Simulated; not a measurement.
# What a change does: single-point calculation on Al12HCl

System: Al12HCl (slab, 14 atoms in the cell).
Method of run 1: DFT PBE, scalar-relativistic, plane waves, PAW, PAW set soft_1, no spin polarisation.

The structure derives from an entry of the Crystallography Open Database. Text and figures count atoms from 1; the logs count them from 0 in places.

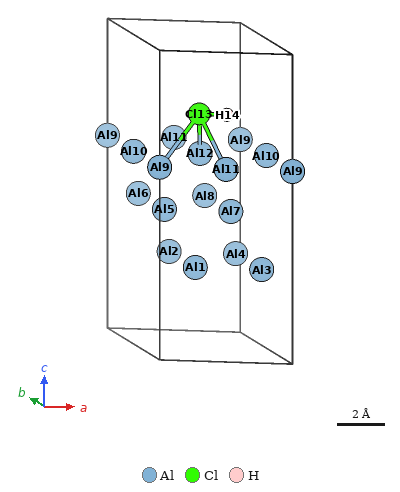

The structure as given in the input (ball-and-stick view of the cell of the calculation, with the vacuum cut short, seen slightly off an axis; bonded neighbours outside the cell are drawn too; atoms are numbered from 1 in the order of the input). An atom can appear more than once, as a periodic image.

The input, run 1:
```yaml
crystal:
  lattice:
    - [5.7135165839, 0.0, 0.0]
    - [-2.8567582919, 4.9480505066, 0.0]
    - [0.0, 0.0, 22.6013781961]
  atoms:
    - { symbol: Al, position: [0.3333333333, 0.1666666667, 0.1769803578] }
    - { symbol: Al, position: [0.3333333333, 0.6666666667, 0.1769803578] }
    - { symbol: Al, position: [0.8333333333, 0.1666666667, 0.1769803578] }
    - { symbol: Al, position: [0.8333333333, 0.6666666667, 0.1769803578] }
    - { symbol: Al, position: [0.1666666667, 0.3333333333, 0.2787759138] }
    - { symbol: Al, position: [0.1666666667, 0.8333333333, 0.2787759138] }
    - { symbol: Al, position: [0.6666666667, 0.3333333333, 0.2787759138] }
    - { symbol: Al, position: [0.6666666667, 0.8333333333, 0.2787759138] }
    - { symbol: Al, position: [0.0, 0.0, 0.3805687477] }
    - { symbol: Al, position: [0.0, 0.5, 0.3805687477] }
    - { symbol: Al, position: [0.5, 0.0, 0.3805687477] }
    - { symbol: Al, position: [0.5, 0.5, 0.3805687477] }
    - { symbol: Cl, position: [0.3958609831, 0.25, 0.4725985337] }
    - { symbol: H, position: [0.6041390169, 0.25, 0.4725985337] }
basis:
  ecutwfc: 420
kpoints:
  mp_grid: { grid: [6, 6, 1] }
hamiltonian:
  xc: pbe
  pseudopotentials: { kind: paw, paw: { folder: soft_1 } }
scf:
  occupations: { method: gaussian, width: 0.1 }
output:
  forces: true
  eigenvalues: true
efield:
  axis: 3
  dipole_correction: true
  ramp_width: 0.04
```

Command:
```bash
dft run input.yaml --threads 1 --pin off --max-ram 3072MiB --backend cpu --events-out ev --progress --plain --runs-dir out
```

Hardware: 1 thread of AMD EPYC (Zen 5), 32 GiB of memory available, shared host.

Output, shortened to warnings, some set-up lines, iterations and results (run 1):
```
Basis set: ecut = 420 eV, 12591 PW (Γ), exchange–correlation on 80×80×320 points (8 copies of the dense FFT grid, shifted against one another)
Symmetry: 1 space group operations
k-points: 20 of 36 (time reversal used)
Initial density: superposition of atomic densities (neutral atoms: chi_scale 0, normalization atom)
[...]
SCF iter   1: F=—  HF=-7545.080739 eV  |F-HF|=—  |Δ(HF+E_count)|=         —  Δρ=2.11e-2  dr2=2.05e1  ethr=3.10e-3  p=-0.000 e·Å  D=-2.81e-7 V/Å  ΔV_dip=0.00 eV  …
SCF iter   2: F=—  HF=-7541.825427 eV  |F-HF|=—  |Δ(HF+E_count)|=    3.26e0  Δρ=1.06e-2  dr2=1.04e0  ethr=3.10e-3  p=0.188 e·Å  D=5.33e-2 V/Å  ΔV_dip=-1.20 eV  …
SCF iter   3: F=—  HF=-7541.752025 eV  |F-HF|=—  |Δ(HF+E_count)|=   7.34e-2  Δρ=3.80e-3  dr2=3.33e-1  ethr=2.36e-3  p=0.153 e·Å  D=4.35e-2 V/Å  ΔV_dip=-0.98 eV  …
SCF iter   4: F=—  HF=-7541.694309 eV  |F-HF|=—  |Δ(HF+E_count)|=   5.77e-2  Δρ=1.39e-3  dr2=2.21e-2  ethr=7.56e-4  p=0.180 e·Å  D=5.10e-2 V/Å  ΔV_dip=-1.15 eV  …
SCF iter   5: F=—  HF=-7541.689155 eV  |F-HF|=—  |Δ(HF+E_count)|=   5.15e-3  Δρ=3.69e-4  dr2=4.31e-3  ethr=5.03e-5  p=0.174 e·Å  D=4.92e-2 V/Å  ΔV_dip=-1.11 eV  …
SCF iter   6: F=—  HF=-7541.688924 eV  |F-HF|=—  |Δ(HF+E_count)|=   2.31e-4  Δρ=8.48e-5  dr2=2.99e-4  ethr=9.79e-6  p=0.172 e·Å  D=4.87e-2 V/Å  ΔV_dip=-1.10 eV  …
SCF iter   7: F=—  HF=-7541.688930 eV  |F-HF|=—  |Δ(HF+E_count)|=   6.15e-6  Δρ=2.42e-5  dr2=1.24e-5  ethr=6.79e-7  p=0.172 e·Å  D=4.86e-2 V/Å  ΔV_dip=-1.10 eV  …
SCF iter   8: F=—  HF=-7541.688836 eV  |F-HF|=—  |Δ(HF+E_count)|=   9.43e-5  Δρ=7.57e-6  dr2=1.17e-6  ethr=2.81e-8  p=0.171 e·Å  D=4.85e-2 V/Å  ΔV_dip=-1.10 eV  …
SCF iter   9: F=—  HF=-7541.688836 eV  |F-HF|=—  |Δ(HF+E_count)|=   3.90e-7  Δρ=2.83e-6  dr2=1.47e-7  ethr=2.65e-9  p=0.171 e·Å  D=4.84e-2 V/Å  ΔV_dip=-1.09 eV  …
SCF iter  10: F=-7541.688836 eV  HF=-7541.688836 eV  |F-HF|=7.01e-9  |Δ(HF+E_count)|=   5.44e-8  Δρ=7.48e-7  dr2=1.03e-8  ethr=2.27e-10  p=0.171 e·Å  D=4.84e-2 V/Å  …
SCF 1 converged in 10 iterations: F = -7541.688836 eV  dr2 = 1.03e-8
SCF converged after 10 iterations
Free energy (F): -7541.688836 eV
Harris-Foulkes:  -7541.688836 eV  (|F-HF|=7.01e-9)
Internal energy: -7541.649768 eV  (E = F + TS)
E sigma→0 (E₀):  -7541.669302 eV
Entropy (-TS):   -0.039069 eV (-2.791 meV/atom)
Fermi energy:    0.542648 eV
Dipole field:    D = 0.048445 V/Å  (p = 0.171065 e·Å, saw-weighted, corrected)
Work function:   Φ+ = 2.8983 eV   Φ− = 3.9932 eV
Levels:          The Fermi level and band energies are counted from a zero that moves with the ramp; work functions are not
--- Per-component energies (eV) ---
  E_band       = -211.115441
  E_kinetic    = 430.872351
  E_local      = -9383.067760  (includes V_loc(G=0)·N_el)
  E_nonlocal   = 154.582680
  E_hartree    = 4551.228302
  E_xc         = -563.176811
  E_vxc        = -470.540378  (∫ρ·V_xc dr)
  E_paw        = -6292.833595  (= ΣΔE_a)
  E_vpaw       = -45.941862  (= ΣTr[D̂ρ^β])
  E_aug_tail   = -0.000955  (compensation charges beyond the density's cutoff)
  E_efield     = 0.004144  (sawtooth field / dipole correction)
  E_vefield    = 0.527334  (∫n·V_field dr)
  E_ewald      = 3560.741876
  E_smearing   = -0.039069  (= −TS)
  E_closure    = 0.000000  (closes the sum)
  Σ components = -7541.688836   (vs F -7541.688836, Δ=0.00e0)
--- Forces (eV/Å), atoms counted from 1 ---
  atom   1  Al    -0.01434681    -0.04027094    -0.01074898
  atom   2  Al    -0.03934478     0.00533650    -0.11970126
  atom   3  Al    -0.00488725    -0.02869086    -0.07168024
  atom   4  Al     0.03621373     0.02395400    -0.11041611
  atom   5  Al    -0.00533958    -0.00040295     0.05624453
  atom   6  Al     0.01445092    -0.01141596    -0.01731371
  atom   7  Al     0.00726567    -0.01229277     0.09328215
  atom   8  Al     0.01771157     0.06116598    -0.05870893
  atom   9  Al    -0.53766593    -0.48139907    -0.65514177
  atom  10  Al     0.11110265     0.05453050    -0.00911404
  atom  11  Al     0.52998701    -0.69675652    -1.09949729
  atom  12  Al    -0.12675154     0.80604610    -1.11187100
  atom  13  Cl    -4.92028628     0.14713449     2.92175085
  atom  14  H      4.93190420     0.17305918     0.19286773
  max |Σ_I F_I| component: 4.81e-5 eV/Å
```

The input of run 2 differs as follows (lines with − go, lines with + come):
```diff
-    - { symbol: Cl, position: [0.3958609831, 0.25, 0.4725985337] }
-    - { symbol: H, position: [0.6041390169, 0.25, 0.4725985337] }
+    - { symbol: Cl, position: [0.3958609831, 0.25, 0.513304016] }
+    - { symbol: H, position: [0.6041390169, 0.25, 0.513304016] }
```

Predict how the results change.

With the same functional and potentials, run 2 lies 103.0 meV per atom lower. The largest force goes from 5.724 to 4.032 eV/Å. The work function goes from 2.90 to 3.56 eV. The SCF takes 9 iterations against 10.

Output, shortened to warnings, some set-up lines, iterations and results (run 2):
```
Basis set: ecut = 420 eV, 12591 PW (Γ), exchange–correlation on 80×80×320 points (8 copies of the dense FFT grid, shifted against one another)
Symmetry: 1 space group operations
k-points: 20 of 36 (time reversal used)
Initial density: superposition of atomic densities (neutral atoms: chi_scale 0, normalization atom)
[...]
SCF iter   1: F=—  HF=-7545.793648 eV  |F-HF|=—  |Δ(HF+E_count)|=         —  Δρ=2.05e-2  dr2=1.44e1  ethr=3.10e-3  p=0.000 e·Å  D=2.00e-7 V/Å  ΔV_dip=-0.00 eV  …
SCF iter   2: F=—  HF=-7543.289472 eV  |F-HF|=—  |Δ(HF+E_count)|=    2.50e0  Δρ=9.76e-3  dr2=1.52e0  ethr=3.10e-3  p=0.125 e·Å  D=3.54e-2 V/Å  ΔV_dip=-0.80 eV  …
SCF iter   3: F=—  HF=-7543.155660 eV  |F-HF|=—  |Δ(HF+E_count)|=   1.34e-1  Δρ=2.41e-3  dr2=1.60e-1  ethr=3.10e-3  p=0.045 e·Å  D=1.27e-2 V/Å  ΔV_dip=-0.29 eV  …
SCF iter   4: F=—  HF=-7543.131197 eV  |F-HF|=—  |Δ(HF+E_count)|=   2.45e-2  Δρ=5.12e-4  dr2=7.40e-3  ethr=3.64e-4  p=0.066 e·Å  D=1.88e-2 V/Å  ΔV_dip=-0.43 eV  …
SCF iter   5: F=—  HF=-7543.130480 eV  |F-HF|=—  |Δ(HF+E_count)|=   7.18e-4  Δρ=1.92e-4  dr2=4.69e-4  ethr=1.68e-5  p=0.060 e·Å  D=1.69e-2 V/Å  ΔV_dip=-0.38 eV  …
SCF iter   6: F=—  HF=-7543.130509 eV  |F-HF|=—  |Δ(HF+E_count)|=   2.91e-5  Δρ=5.04e-5  dr2=3.57e-5  ethr=1.07e-6  p=0.062 e·Å  D=1.75e-2 V/Å  ΔV_dip=-0.40 eV  …
SCF iter   7: F=—  HF=-7543.130447 eV  |F-HF|=—  |Δ(HF+E_count)|=   6.14e-5  Δρ=2.14e-5  dr2=7.30e-6  ethr=8.12e-8  p=0.062 e·Å  D=1.75e-2 V/Å  ΔV_dip=-0.39 eV  …
SCF iter   8: F=—  HF=-7543.130447 eV  |F-HF|=—  |Δ(HF+E_count)|=   1.43e-7  Δρ=5.71e-6  dr2=6.11e-7  ethr=1.66e-8  p=0.062 e·Å  D=1.74e-2 V/Å  ΔV_dip=-0.39 eV  …
SCF iter   9: F=-7543.130448 eV  HF=-7543.130448 eV  |F-HF|=1.05e-7  |Δ(HF+E_count)|=   3.71e-7  Δρ=1.60e-6  dr2=2.45e-8  ethr=2.27e-10  p=0.062 e·Å  D=1.74e-2 V/Å  …
SCF 1 converged in 9 iterations: F = -7543.130448 eV  dr2 = 2.45e-8
SCF converged after 9 iterations
Free energy (F): -7543.130448 eV
Harris-Foulkes:  -7543.130448 eV  (|F-HF|=1.05e-7)
Internal energy: -7543.096143 eV  (E = F + TS)
E sigma→0 (E₀):  -7543.113296 eV
Entropy (-TS):   -0.034305 eV (-2.450 meV/atom)
Fermi energy:    0.301210 eV
Dipole field:    D = 0.017433 V/Å  (p = 0.061557 e·Å, saw-weighted, corrected)
Work function:   Φ+ = 3.5558 eV   Φ− = 3.9498 eV
Levels:          The Fermi level and band energies are counted from a zero that moves with the ramp; work functions are not
--- Per-component energies (eV) ---
  E_band       = -207.557065
  E_kinetic    = 425.737594
  E_local      = -8418.160093  (includes V_loc(G=0)·N_el)
  E_nonlocal   = 154.026162
  E_hartree    = 4071.990185
  E_xc         = -561.106717
  E_vxc        = -467.734766  (∫ρ·V_xc dr)
  E_paw        = -6292.693794  (= ΣΔE_a)
  E_vpaw       = -45.820180  (= ΣTr[D̂ρ^β])
  E_aug_tail   = -0.000971  (compensation charges beyond the density's cutoff)
  E_efield     = 0.000537  (sawtooth field / dipole correction)
  E_vefield    = 0.412387  (∫n·V_field dr)
  E_ewald      = 3077.110955
  E_smearing   = -0.034305  (= −TS)
  E_closure    = 0.000000  (closes the sum)
  Σ components = -7543.130448   (vs F -7543.130448, Δ=0.00e0)
--- Forces (eV/Å), atoms counted from 1 ---
  atom   1  Al    -0.00233809     0.00048965    -0.01362544
  atom   2  Al    -0.00746101    -0.00362723    -0.01653791
  atom   3  Al     0.00215031     0.00142741    -0.01057607
  atom   4  Al     0.00656875    -0.00052256    -0.01630363
  atom   5  Al     0.01736549     0.00074289    -0.01846331
  atom   6  Al     0.00054688     0.00835498    -0.02322898
  atom   7  Al    -0.01912072     0.00012723    -0.01463314
  atom   8  Al     0.00075293    -0.00792505     0.01688730
  atom   9  Al    -0.00442703    -0.03769999    -0.11466224
  atom  10  Al     0.01142140     0.01722184    -0.02154793
  atom  11  Al     0.00041800    -0.05554651    -0.16224905
  atom  12  Al    -0.00706076     0.02616408    -0.12264881
  atom  13  Cl    -3.99665682     0.03723396     0.53264475
  atom  14  H      3.99782778     0.01356005    -0.01504239
  max |Σ_I F_I| component: 1.32e-5 eV/Å
```

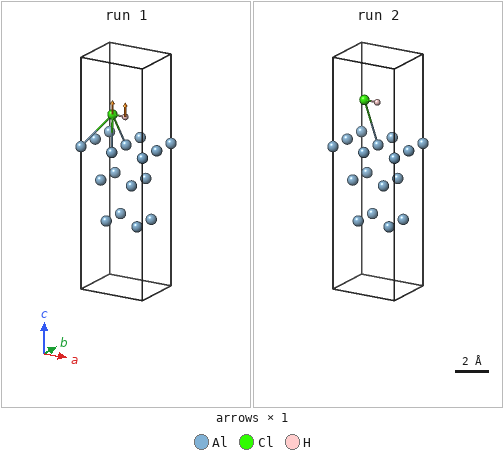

The two input geometries at one scale (ball-and-stick view of the cell of the calculation, with the vacuum cut short, seen slightly off an axis). The orange arrows on the first give the shifts of the atoms relative to the cell, at true length. The largest moves, 0.92 Å, are those of Cl and H atoms. By element the largest moves are Cl 0.92 Å, H 0.92 Å. Al stays in place. The cell stays as it was. Among the contacts that change: Al–Cl 2.423 → 3.247 Å, Al–Cl 2.751 → 3.499 Å, Al–Cl 2.873 → 3.595 Å.

The two runs side by side:

```csv
quantity,run 1,run 2
outcome,converged,converged
free energy per atom (eV),−538.6921,−538.7950
"energy per atom, smearing taken to zero (eV)",−538.6907,−538.7938
gap on the mesh (eV),0.00,0.00
work function (eV),2.90,3.56
largest force (eV/Å),5.724,4.032
SCF iterations,10,9
irreducible k-points,20,20
plane waves at Γ,12591,12591
wall time (shared host),15 s,14 s
```
